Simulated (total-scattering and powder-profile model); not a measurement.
# How small particles of Si₃N₄ scatter

Si₃N₄ in the cubic space group Fd3̄m, with a = 7.676 Å. The scattering of X-rays by spheres cut from this crystal, 1.6, 2.4 and 3.6 nm across, was summed over all pairs of atoms (Debye's formula). The particles keep the crystal's positions; real surfaces would relax.

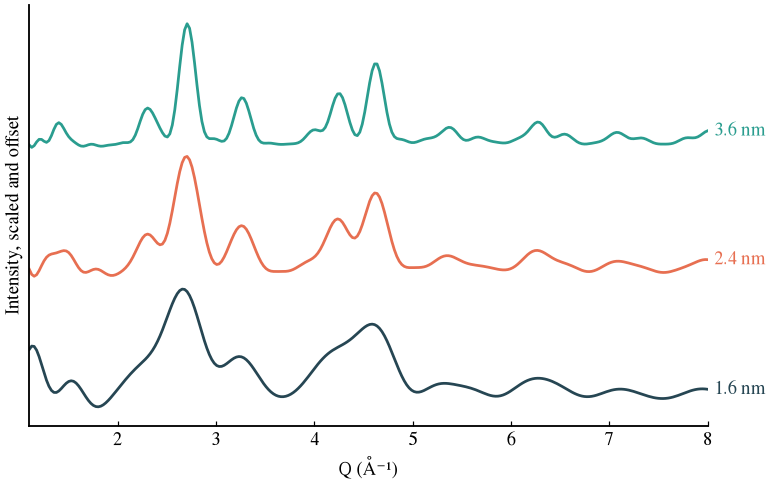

The strongest peak of the largest particle stands at 2.71 Å⁻¹. Its width at half height, counted from the valleys beside it, shrinks from 0.45 Å⁻¹ at 1.6 nm to 0.19 Å⁻¹ at 3.6 nm. A sphere of diameter D gives peaks about 7/D wide, 0.19 Å⁻¹ for 3.6 nm. The smallest particle has only 263 atoms, the largest 3049. With so few, the lines of the crystal become broad humps.

Unless a measurement is named, the values are calculated.
